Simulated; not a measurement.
# How volume shifts the phonons of MgRh

MgRh, cubic, space group Pm3̄m (No. 221), a = 3.083 Å. Phonons computed with PBEsol in the unnamed code at this volume V and at 0.97 and 1.03 V.

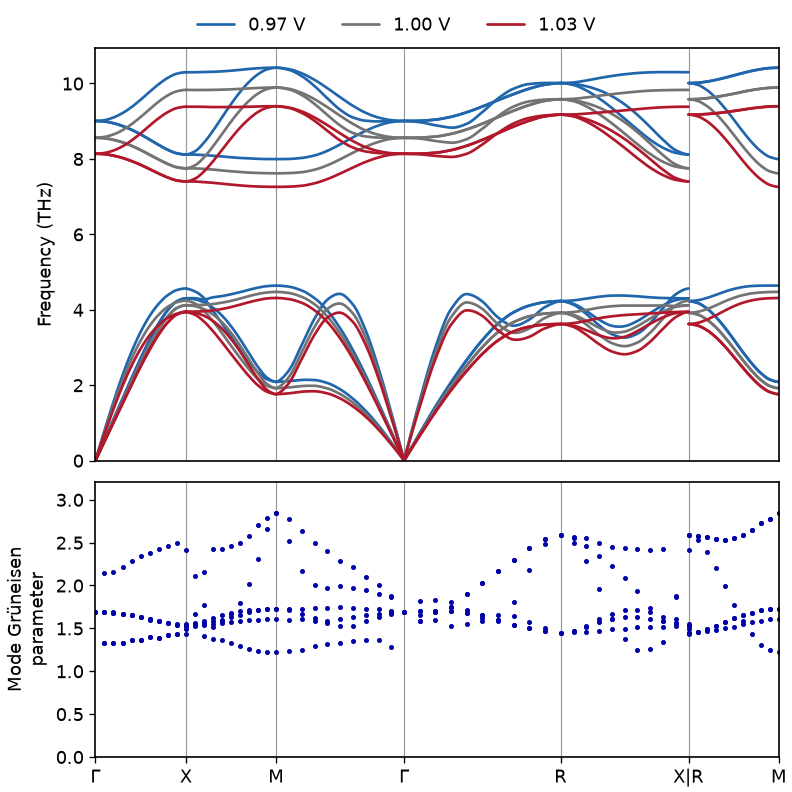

From 97 to 103 % of the volume the highest frequency goes from 10.42 THz to 9.40 THz. Every branch softens as the crystal expands. The lower panel gives the mode Grüneisen parameters, −d ln ω / d ln V, one dot for each branch and wavevector. Their median on this path is 1.66.

Measured cost of this study's runs, whether or not they are used above (unnamed code, PBEsol, MgRh, 2 atoms, cutoff 420 eV), all on 4 threads of Arm Neoverse V1, shared host:

| run | k-mesh | q-mesh | runs | wall time |
| --- | --- | --- | --- | --- |
| SCF | 6×6×6 | – | 1 | 0.48 s |
| cell relaxation | 14×14×14 | – | 1 | 4.7 s |
| cell relaxation | 16×16×16 | – | 1 | 3.3 s |
| DFPT phonons | 16×16×16 | – | 1 | 17 s |
| DFPT phonons | 16×16×16 | 4×4×4 | 3 | 8.5 to 8.6 min each |
| SCF | 16×16×16 | – | 2 | 1.5 to 1.6 s each |
